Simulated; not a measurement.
## Run report: NaF, geometry relaxation

System: NaF (Fm-3m, 2 atoms in the cell).
Method: DFT, r2SCAN, PAW with the program's default frozen-core files, scalar-relativistic, no spin polarisation.

The structure derives from an entry of the Crystallography Open Database. It belongs to a series of runs on one base structure; here: reactant 2 relaxed, PAW files.

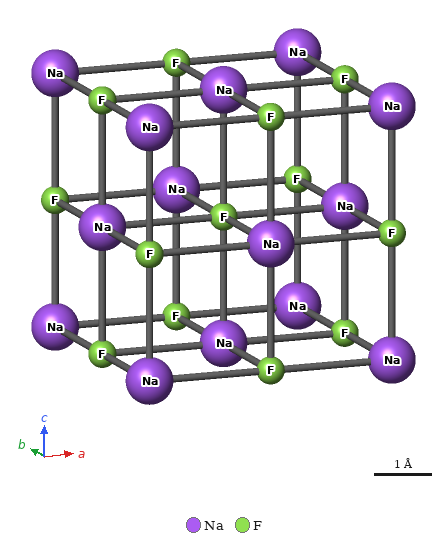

Fig. 1: The structure as given in the input (ball-and-stick view of the cell 4 times as large as that of the calculation, set on its symmetry axes, seen slightly off an axis). Near neighbours in the crystal (not all of them lie inside the picture): Na has 6 F at 2.32 Å; F has 6 Na at 2.32 Å.

Input
```yaml
crystal:
  lattice:
    - [0.0, 2.32, 2.32]
    - [2.32, 0.0, 2.32]
    - [2.32, 2.32, 0.0]
  atoms:
    - { symbol: Na, position: [0.0, 0.0, 0.0] }
    - { symbol: F, position: [0.5, 0.5, 0.5] }
kpoints:
  mp_grid: { grid: [10, 10, 10] }
scf:
  occupations: { method: fermi_dirac, width: 0.02 }
hamiltonian:
  xc: r2scan
  pseudopotentials: { kind: paw }
output:
  forces: true
  stress: true
  eigenvalues: true
relax:
  f_tol: 0.005
  max_steps: 50
  cell: {}
```

Machine: 2 threads of AMD EPYC (Zen 5), 24 GiB of memory available, shared host.

Command:
```bash
dft run input.yaml --threads 2 --pin off --max-ram 5120MiB --backend cpu --events-out ev --progress --plain --runs-dir out
```

Log
```
Engine: dft, x86_64-unknown-linux-gnu
Pseudopotentials: kind: paw
Pseudopotential: Na, paw, valence charge 9, recommended cutoff 500 eV (meta_gga), Na.paw
Pseudopotential: F, paw, valence charge 7, recommended cutoff 500 eV (meta_gga), F.paw
Functional definition: r2SCAN
  parameter k0 = 0.174
  parameter k1 = 0.065
  parameter a1 = 4.9479
  exchange = r2scan_x(k0 = k0, k1 = k1, a1 = a1)
  correlation = r2scan_c
Crystal: 2 atoms, lattice volume = 24.974 Å³
Basis set: ecut = 500 eV, 609 PW (Γ), exchange–correlation on 96×96×96 points (64 copies of the dense FFT grid, shifted against one another)
Bands: 12, of which v1, the nominal top of the filled ones, is band 8 counted from 1 (7 counted from 0)
Symmetry: 48 space group operations
Space group: Fm-3m (ITA 225), of the structure as read, at distance tolerance 2.9e-5 Å
k-points: 47 of 1000
Non-local potential: Na, projectors of the file, l = 0: 3, l = 1: 2, l = 2: 1
Non-local potential: F, projectors of the file, l = 0: 2, l = 1: 2, l = 2: 1
PAW form: soft (Blöchl's): semilocal exchange-correlation on the pseudo side does not see the compensation charge
PAW frozen core: Na, regenerated for the run's functional (the file was generated under x = pbe(κ = 0.804, μ = 0.2195149727645171), c = pbe(β = 0.06672455060314922))
PAW frozen core: F, regenerated for the run's functional (the file was generated under x = pbe(κ = 0.804, μ = 0.2195149727645171), c = pbe(β = 0.06672455060314922))
PAW one-centre angular grid: Na, 302 points (default); XC on 339 of its mesh's 2595 points in the sphere
PAW one-centre angular grid: F, 302 points (default); XC on 160 Gauss nodes
Initial density: superposition of atomic densities (neutral atoms: chi_scale 0, normalization atom), corrected by the library's trained network
Initial wavefunctions: pseudopotential atomic-orbital guess
Functional: x = r2scan, c = r2scan; τ floored in thin density (d = 2e-4 eV/Å³)
SCF iter   1: F=—  HF=-2301.338207 eV  |F-HF|=—  |Δ(HF+E_count)|=         —  Δρ=9.66e-3  dr2=1.45e-2  dr2_τ=2.69e-2  ethr=1.77e-3  ⟨swp⟩=5.9  Hψ=3268  notcnv=0
preconditioner: auto → none  [insulator: Δε(μ)=7.333 eV  Ē_g=28.123 eV  σ=0.020 eV  W_gap=1.00  n_scr=8 (ndim 8)  ℏωp=27.8 eV  f_vac=0.108  D(μ)=0.00/eV (n_scr^D=0)  ε∞_Penn≈2.0]
SCF iter   2: F=—  HF=-2301.369172 eV  |F-HF|=—  |Δ(HF+E_count)|=   3.10e-2  Δρ=3.92e-3  dr2=1.01e-3  dr2_τ=4.83e-4  ethr=9.07e-5  ⟨swp⟩=3.0  Hψ=1649  notcnv=0
SCF iter   3: F=—  HF=-2301.369270 eV  |F-HF|=—  |Δ(HF+E_count)|=   9.80e-5  Δρ=1.15e-3  dr2=2.38e-4  dr2_τ=4.25e-5  ethr=6.32e-6  ⟨swp⟩=2.0  Hψ=1082  notcnv=0
SCF iter   4: F=—  HF=-2301.369243 eV  |F-HF|=—  |Δ(HF+E_count)|=   2.70e-5  Δρ=5.22e-4  dr2=1.60e-5  dr2_τ=4.99e-6  ethr=1.49e-6  ⟨swp⟩=2.1  Hψ=673  notcnv=0
SCF iter   5: F=—  HF=-2301.369247 eV  |F-HF|=—  |Δ(HF+E_count)|=   4.12e-6  Δρ=3.45e-5  dr2=4.80e-8  dr2_τ=3.71e-8  ethr=9.99e-8  ⟨swp⟩=2.9  Hψ=914  notcnv=0
SCF iter   6: F=-2301.369247 eV  HF=-2301.369247 eV  |F-HF|=2.34e-9  |Δ(HF+E_count)|=   1.41e-7  Δρ=5.99e-6  dr2=3.55e-9  dr2_τ=6.59e-10  ethr=3.00e-10  ⟨swp⟩=2.0  Hψ=1907  notcnv=0
SCF 1 converged in 6 iterations: F = -2301.369247 eV  dr2 = 3.55e-9
  greatest PAW one-centre occupation: 1.000 electrons in one spin orbital (limit 2), on the Na atom at site 0 (counted from 0), in its partial waves of l = 0
relax step   1: F+E_penalty+E_count = -2301.36924736 eV  Δ(F+E_penalty+E_count) = +0.000e0 eV  max|allowed force component| = 1.806e-29 eV/Å  Δτ_max = 0.0000 Å  P = -1.503 GPa  Ω = 24.974 Å³  (6 SCF iters, dr2 threshold 1.00e-7 eV, accepted)
Crystal: 2 atoms, lattice volume = 24.703 Å³
Initial density: handed on by an earlier stage of this run
Initial wavefunctions: those handed on with the density
iter 1 solved again at ethr=1.16e-6 eV; its pass at ethr=3.10e-3 eV (dr2=1.86e-4 eV) is discarded
SCF iter   1: F=—  HF=-2301.370361 eV  |F-HF|=—  |Δ(HF+E_count)|=         —  Δρ=8.71e-4  dr2=1.92e-4  dr2_τ=8.85e-4  ethr=1.16e-6  ⟨swp⟩=2.6  Hψ=4128  notcnv=0
preconditioner: auto → none  [insulator: Δε(μ)=7.179 eV  Ē_g=27.913 eV  σ=0.020 eV  W_gap=1.00  n_scr=8 (ndim 8)  ℏωp=28.0 eV  f_vac=0.108  D(μ)=0.00/eV (n_scr^D=0)  ε∞_Penn≈2.0]
SCF iter   2: F=—  HF=-2301.371491 eV  |F-HF|=—  |Δ(HF+E_count)|=   1.13e-3  Δρ=4.60e-4  dr2=2.67e-5  dr2_τ=6.12e-6  ethr=1.16e-6  ⟨swp⟩=2.0  Hψ=1128  notcnv=0
SCF iter   3: F=—  HF=-2301.371488 eV  |F-HF|=—  |Δ(HF+E_count)|=   3.30e-6  Δρ=1.63e-4  dr2=3.66e-6  dr2_τ=8.24e-7  ethr=1.67e-7  ⟨swp⟩=2.7  Hψ=841  notcnv=0
SCF iter   4: F=—  HF=-2301.371487 eV  |F-HF|=—  |Δ(HF+E_count)|=   6.81e-8  Δρ=5.87e-5  dr2=3.69e-7  dr2_τ=4.39e-8  ethr=2.29e-8  ⟨swp⟩=2.0  Hψ=651  notcnv=0
SCF iter   5: F=-2301.371487 eV  HF=-2301.371487 eV  |F-HF|=4.27e-10  |Δ(HF+E_count)|=   1.05e-8  Δρ=6.68e-6  dr2=4.23e-9  dr2_τ=1.22e-9  ethr=1.25e-9  ⟨swp⟩=5.0  Hψ=2543  notcnv=0
SCF 2 converged in 5 iterations: F = -2301.371487 eV  dr2 = 4.23e-9
relax step   2: F+E_penalty+E_count = -2301.37148746 eV  Δ(F+E_penalty+E_count) = -2.240e-3 eV  max|allowed force component| = 2.573e-29 eV/Å  Δτ_max = 0.0000 Å  P = -0.978 GPa  Ω = 24.703 Å³  energy of the carried Pulay correction = +1.369e-4 eV  (5 SCF iters, dr2 threshold 2.00e-7 eV, accepted)
Crystal: 2 atoms, lattice volume = 24.214 Å³
iter 1 solved again at ethr=3.95e-6 eV; its pass at ethr=3.10e-3 eV (dr2=6.32e-4 eV) is discarded
SCF iter   1: F=—  HF=-2301.369674 eV  |F-HF|=—  |Δ(HF+E_count)|=         —  Δρ=1.58e-3  dr2=6.11e-4  dr2_τ=3.00e-3  ethr=3.95e-6  ⟨swp⟩=1.1  Hψ=4086  notcnv=0
preconditioner: auto → none  [insulator: Δε(μ)=7.298 eV  Ē_g=28.117 eV  σ=0.020 eV  W_gap=1.00  n_scr=8 (ndim 8)  ℏωp=28.2 eV  f_vac=0.108  D(μ)=0.00/eV (n_scr^D=0)  ε∞_Penn≈2.0]
SCF iter   2: F=—  HF=-2301.373187 eV  |F-HF|=—  |Δ(HF+E_count)|=   3.51e-3  Δρ=7.98e-4  dr2=8.01e-5  dr2_τ=1.92e-5  ethr=3.82e-6  ⟨swp⟩=2.0  Hψ=1128  notcnv=0
SCF iter   3: F=—  HF=-2301.373178 eV  |F-HF|=—  |Δ(HF+E_count)|=   9.42e-6  Δρ=2.87e-4  dr2=1.07e-5  dr2_τ=2.35e-6  ethr=5.01e-7  ⟨swp⟩=3.0  Hψ=893  notcnv=0
SCF iter   4: F=—  HF=-2301.373178 eV  |F-HF|=—  |Δ(HF+E_count)|=   2.06e-7  Δρ=1.10e-4  dr2=1.28e-6  dr2_τ=1.54e-7  ethr=6.68e-8  ⟨swp⟩=2.0  Hψ=668  notcnv=0
SCF iter   5: F=-2301.373178 eV  HF=-2301.373178 eV  |F-HF|=1.53e-9  |Δ(HF+E_count)|=   1.30e-8  Δρ=1.24e-5  dr2=1.49e-8  dr2_τ=4.96e-9  ethr=1.25e-9  ⟨swp⟩=5.0  Hψ=2562  notcnv=0
SCF 3 converged in 5 iterations: F = -2301.373178 eV  dr2 = 1.49e-8
relax step   3: F+E_penalty+E_count = -2301.37317756 eV  Δ(F+E_penalty+E_count) = -1.690e-3 eV  max|allowed force component| = 5.292e-30 eV/Å  Δτ_max = 0.0000 Å  P = +0.059 GPa  Ω = 24.214 Å³  energy of the carried Pulay correction = +3.906e-4 eV  (5 SCF iters, dr2 threshold 2.00e-7 eV, accepted)
Crystal: 2 atoms, lattice volume = 24.241 Å³
iter 1 solved again at ethr=1.06e-8 eV; its pass at ethr=3.10e-3 eV (dr2=1.70e-6 eV) is discarded
SCF iter   1: F=—  HF=-2301.373156 eV  |F-HF|=—  |Δ(HF+E_count)|=         —  Δρ=8.41e-5  dr2=1.79e-6  dr2_τ=9.60e-6  ethr=1.06e-8  ⟨swp⟩=2.4  Hψ=3985  notcnv=0
preconditioner: auto → none  [insulator: Δε(μ)=7.281 eV  Ē_g=28.026 eV  σ=0.020 eV  W_gap=1.00  n_scr=8 (ndim 8)  ℏωp=28.2 eV  f_vac=0.108  D(μ)=0.00/eV (n_scr^D=0)  ε∞_Penn≈2.0]
SCF iter   2: F=—  HF=-2301.373168 eV  |F-HF|=—  |Δ(HF+E_count)|=   1.22e-5  Δρ=4.71e-5  dr2=2.63e-7  dr2_τ=5.63e-8  ethr=1.06e-8  ⟨swp⟩=2.0  Hψ=940  notcnv=0
SCF iter   3: F=—  HF=-2301.373168 eV  |F-HF|=—  |Δ(HF+E_count)|=   4.32e-8  Δρ=1.55e-5  dr2=3.55e-8  dr2_τ=7.22e-9  ethr=1.64e-9  ⟨swp⟩=2.6  Hψ=809  notcnv=0
SCF iter   4: F=-2301.373168 eV  HF=-2301.373168 eV  |F-HF|=8.25e-10  |Δ(HF+E_count)|=   4.11e-9  Δρ=5.71e-6  dr2=3.13e-9  dr2_τ=3.86e-10  ethr=5.38e-11  ⟨swp⟩=4.0  Hψ=1642  notcnv=0
SCF 4 converged in 4 iterations: F = -2301.373168 eV  dr2 = 3.13e-9
relax step   4: F+E_penalty+E_count = -2301.37316788 eV  Δ(F+E_penalty+E_count) = +9.674e-6 eV  max|allowed force component| = 2.876e-30 eV/Å  Δτ_max = 0.0000 Å  P = -0.003 GPa  Ω = 24.241 Å³  energy of the carried Pulay correction = +3.763e-4 eV  (4 SCF iters, dr2 threshold 8.61e-9 eV, accepted)
Initial wavefunctions: pseudopotential atomic-orbital guess (no wavefunctions were taken with the density)
iter 1 solved again at ethr=8.60e-9 eV; its pass at ethr=3.10e-3 eV (dr2=1.38e-6 eV) is discarded
SCF iter   1: F=—  HF=-2301.372757 eV  |F-HF|=—  |Δ(HF+E_count)|=         —  Δρ=1.08e-4  dr2=2.78e-7  dr2_τ=1.05e-6  ethr=8.60e-9  ⟨swp⟩=3.0  Hψ=4948  notcnv=0
preconditioner: auto → none  [insulator: Δε(μ)=7.282 eV  Ē_g=28.030 eV  σ=0.020 eV  W_gap=1.00  n_scr=8 (ndim 8)  ℏωp=28.2 eV  f_vac=0.108  D(μ)=0.00/eV (n_scr^D=0)  ε∞_Penn≈2.0]
SCF iter   2: F=—  HF=-2301.372757 eV  |F-HF|=—  |Δ(HF+E_count)|=   5.51e-7  Δρ=5.27e-5  dr2=7.58e-8  dr2_τ=1.30e-7  ethr=1.74e-9  ⟨swp⟩=2.1  Hψ=721  notcnv=0
SCF iter   3: F=—  HF=-2301.372757 eV  |F-HF|=—  |Δ(HF+E_count)|=   1.79e-7  Δρ=1.69e-5  dr2=3.55e-8  dr2_τ=4.84e-9  ethr=4.74e-10  ⟨swp⟩=2.0  Hψ=893  notcnv=0
SCF iter   4: F=—  HF=-2301.372757 eV  |F-HF|=—  |Δ(HF+E_count)|=   8.54e-9  Δρ=1.47e-6  dr2=1.27e-10  dr2_τ=1.66e-10  ethr=2.22e-10  ⟨swp⟩=2.0  Hψ=712  notcnv=0
SCF iter   5: F=-2301.372757 eV  HF=-2301.372757 eV  |F-HF|=1.14e-11  |Δ(HF+E_count)|=  3.09e-10  Δρ=3.85e-7  dr2=6.54e-12  dr2_τ=9.43e-12  ethr=1.00e-12  ⟨swp⟩=5.0  Hψ=2197  notcnv=0
SCF 5 converged in 5 iterations: F = -2301.372757 eV  dr2 = 6.54e-12
relax step   5: F+E_penalty+E_count = -2301.37275732 eV  Δ(F+E_penalty+E_count) = +4.106e-4 eV  max|allowed force component| = 8.530e-30 eV/Å  Δτ_max = 0.0000 Å  P = +0.011 GPa  Ω = 24.241 Å³  stress off target by 1.12e-2 GPa  SCF on the basis re-selected at this cell (its energy is not comparable with the rows above)  (5 SCF iters)
```

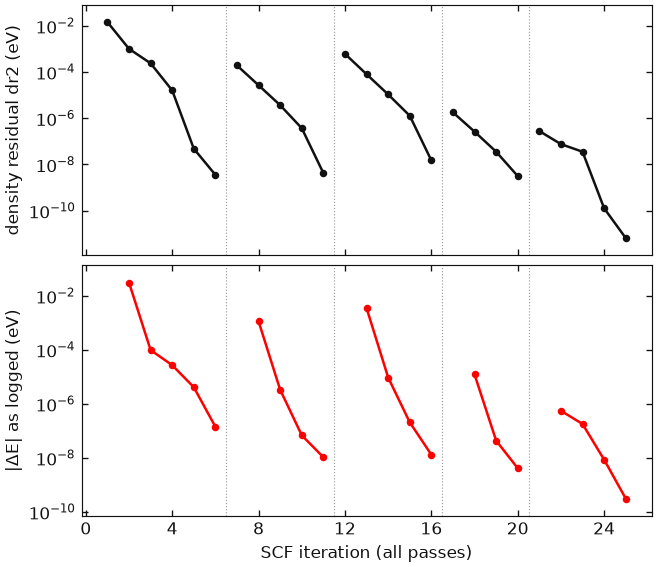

Fig. 2: Convergence of the self-consistent field: density residual dr2 and size of the energy change against the SCF iteration. The dotted lines part the SCF passes of the relaxation: geometry steps, rejected trials and re-solves on a re-selected basis. The 5 passes take 4 to 6 iterations each, 25 in all.

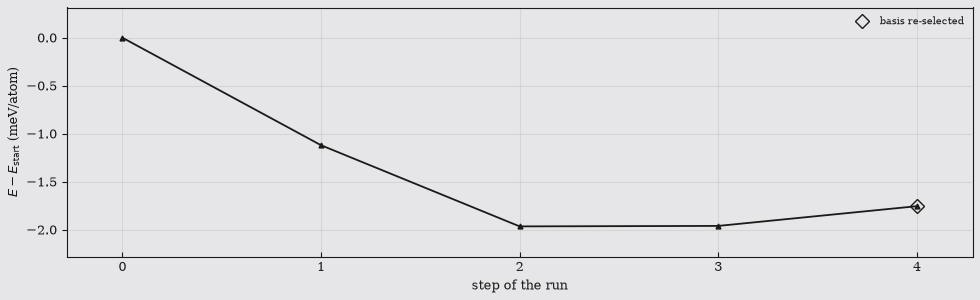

Fig. 3: Progress of the relaxation, step by step (the first geometry is step 0 here and step 1 in the log).

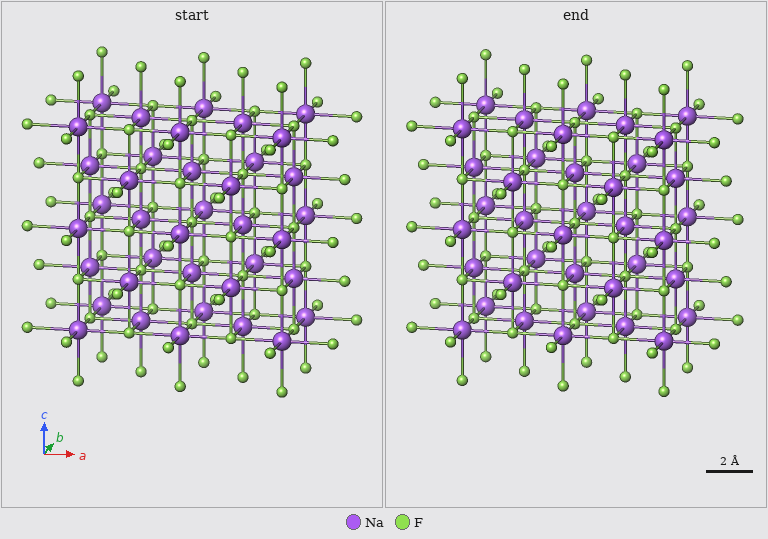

Fig. 4: Before (left) and after (right) the relaxation, at one scale (ball-and-stick view of the cell 4 times as large as that of the calculation, set on its symmetry axes, repeated 2 × 1 × 2, with bonded neighbours outside it, seen slightly off an axis). After 3 geometry steps the energy has fallen by 2.0 meV per atom. All forces vanish by symmetry, so only the cell relaxes. The pressure goes from −1.50 to 0.01 GPa. The atoms keep their places relative to the cell (all moves are under 0.005 Å). The volume changes by −2.9 %, with a = b = c 4.640 → 4.594 Å (−1.0 %). Among the contacts that change: Na1–F2 2.320 → 2.297 Å. The space group stays Fm-3m (No. 225). A last SCF at the same geometry on a re-selected plane-wave basis shifts the energy by +0.2 meV per atom. (Atoms are counted from 1 in the order of the input.)

```
basis re-selected at this cell: Δ(F+E_penalty+E_count) = +4.106e-4 eV, ΔP = +0.014 GPa vs the last step (what re-selecting the basis moved, of the pressure what is left beyond the Pulay correction that the steps carried, after the strain that the cell walked since its last selection, with what the two solves' SCF thresholds leave and, on support functions, any second-order correction that the steps lacked; it is no measure of the basis error at this ecutwfc). This SCF's stress stands 1.12e-2 GPa from its target on what of the cell is left free (relax.cell.stress_tol is 5.00e-2 GPa) and its largest allowed force component is 8.53e-30 eV/Å (relax.f_tol is 5.00e-3 eV/Å): within both
SCF converged after 5 iterations
Free energy (F): -2301.372757 eV
Harris-Foulkes:  -2301.372757 eV  (|F-HF|=1.14e-11)
Internal energy: -2301.372757 eV  (E = F + TS)
E sigma→0 (E₀):  -2301.372757 eV
Fermi energy:    4.240615 eV
--- Per-component energies (eV) ---
  E_band       = -248.936342
  E_kinetic    = 330.960885
  E_local      = -1680.741574  (includes V_loc(G=0)·N_el)
  E_nonlocal   = 188.843716
  E_hartree    = 596.958917
  E_xc         = -117.388359
  E_vxc        = -173.586122  (∫ρ·V_xc dr)
  E_paw        = -470.679219  (= ΣΔE_a)
  E_vpaw       = -122.052403  (= ΣTr[D̂ρ^β])
  E_aug_tail   = 0.000951  (compensation charges beyond the density's cutoff)
  E_vtau       = 13.720337  (kinetic-family band-sum trace: ∫τ·v_τ [+ j·A + Jᵃ·Aᵃ] dr)
  E_ewald      = -1149.270415
  E_core_change = -0.057659  (= ΣΔE_core)
  E_smearing   = -0.000000  (= −TS)
  E_closure    = 0.000000  (closes the sum)
  Σ components = -2301.372757   (vs F -2301.372757, Δ=0.00e0)
--- Forces (eV/Å), atoms counted from 1 ---
  atom   1  Na    -0.00000000    -0.00000000     0.00000000
  atom   2  F      0.00000000    -0.00000000     0.00000000
  max |Σ_I F_I| component: 1.66e-29 eV/Å
--- Stress (GPa, compression-positive) ---
        0.011225      -0.000000      -0.000000
       -0.000000       0.011225      -0.000000
       -0.000000      -0.000000       0.011225
  P = ⅓ Tr σ = 0.0112 GPa (0.112 kbar)
--- Band table (eV; the first three rows and the last of 47) ---
  k-point 0: bands = ["-48.3682", "-19.7567", "-18.7357", "-18.7357", "-18.7357", "0.5765", "0.5765", "0.5765", "7.8588", "20.8379", "20.8379", "20.8379"]
  k-point 1: bands = ["-48.3669", "-19.8036", "-18.7368", "-18.7368", "-18.6762", "0.3830", "0.5505", "0.5505", "8.2206", "19.4222", "21.0106", "21.0106"]
  k-point 2: bands = ["-48.3635", "-19.9077", "-18.7397", "-18.7397", "-18.5392", "-0.0698", "0.4830", "0.4830", "9.1618", "17.6115", "21.4573", "21.4573"]
  k-point 46: bands = ["-48.3506", "-19.7271", "-18.8499", "-18.8219", "-18.5408", "-0.4502", "-0.1775", "0.0089", "14.8280", "14.8498", "17.0778", "19.3528"]
--- Relaxed structure (4 steps of the walk, 4 accepted, 1 SCFs on fresh bases) ---
  F+E_penalty+E_count = -2301.37275732 eV   max|allowed force component| = 8.530e-30 eV/Å   (the final SCF, on the basis selected at the relaxed cell)
  cell:  # Å, volume = 24.2411 Å³
    - [-9.55382256167923e-35, 2.2970688675349753, 2.2970688675349753]
    - [2.2970688675349753, 5.477524935362758e-34, 2.2970688675349753]
    - [2.2970688675349753, 2.2970688675349753, 9.872283313735207e-35]
  atoms:
    - { symbol: Na, position: [-3.648085916303742e-37, 3.6480859164295765e-37, 3.6480859164964265e-37] }
    - { symbol: F, position: [0.5, 0.5, 0.5] }
```

Trajectory as extended XYZ (Å, eV, eV/Å), 5 frames, from step=1 to step=5
```
2
Lattice="0.0000 2.3200 2.3200 2.3200 0.0000 2.3200 2.3200 2.3200 0.0000" Properties=species:S:1:pos:R:3:forces:R:3 step=1 energy=-2301.36925 pressure_GPa=-1.50
Na    0.0000    0.0000    0.0000    0.0000   0.0000   0.0000
F     2.3200    2.3200    2.3200    0.0000   0.0000   0.0000
2
Lattice="0.0000 2.3116 2.3116 2.3116 0.0000 2.3116 2.3116 2.3116 0.0000" Properties=species:S:1:pos:R:3:forces:R:3 step=2 energy=-2301.37149 pressure_GPa=-0.98
Na    0.0000    0.0000    0.0000    0.0000   0.0000   0.0000
F     2.3116    2.3116    2.3116    0.0000   0.0000   0.0000
2
Lattice="0.0000 2.2962 2.2962 2.2962 0.0000 2.2962 2.2962 2.2962 0.0000" Properties=species:S:1:pos:R:3:forces:R:3 step=3 energy=-2301.37318 pressure_GPa=0.06
Na    0.0000    0.0000    0.0000    0.0000   0.0000   0.0000
F     2.2962    2.2962    2.2962    0.0000   0.0000   0.0000
2
Lattice="0.0000 2.2971 2.2971 2.2971 0.0000 2.2971 2.2971 2.2971 0.0000" Properties=species:S:1:pos:R:3:forces:R:3 step=4 energy=-2301.37317 pressure_GPa=-0.00
Na    0.0000    0.0000    0.0000    0.0000   0.0000   0.0000
F     2.2971    2.2971    2.2971    0.0000   0.0000   0.0000
2
Lattice="0.0000 2.2971 2.2971 2.2971 0.0000 2.2971 2.2971 2.2971 0.0000" Properties=species:S:1:pos:R:3:forces:R:3 step=5 energy=-2301.37276 pressure_GPa=0.01
Na    0.0000    0.0000    0.0000    0.0000   0.0000   0.0000
F     2.2971    2.2971    2.2971    0.0000   0.0000   0.0000
```

Results in brief

| quantity | value |
| --- | --- |
| outcome | converged |
| space group (tolerance 0.01 Å) | Fm-3m (225) |
| electrons treated | 16 |
| free energy | −2301.3728 eV |
| Fermi energy | 4.241 eV |
| gap on the k-point mesh | 7.28 eV |
| pressure | 0.01 GPa |
| final volume | 24.24 Å³ |
| largest force (length of the vector) at the end | under 0.001 eV/Å |
| final cell | a = 3.249 Å, b = 3.249 Å, c = 3.249 Å, α = 60.00°, β = 60.00°, γ = 60.00° |
| wall time | 2.1 s (CPU time 3.9 s) |
| peak memory | 0.42 GiB |
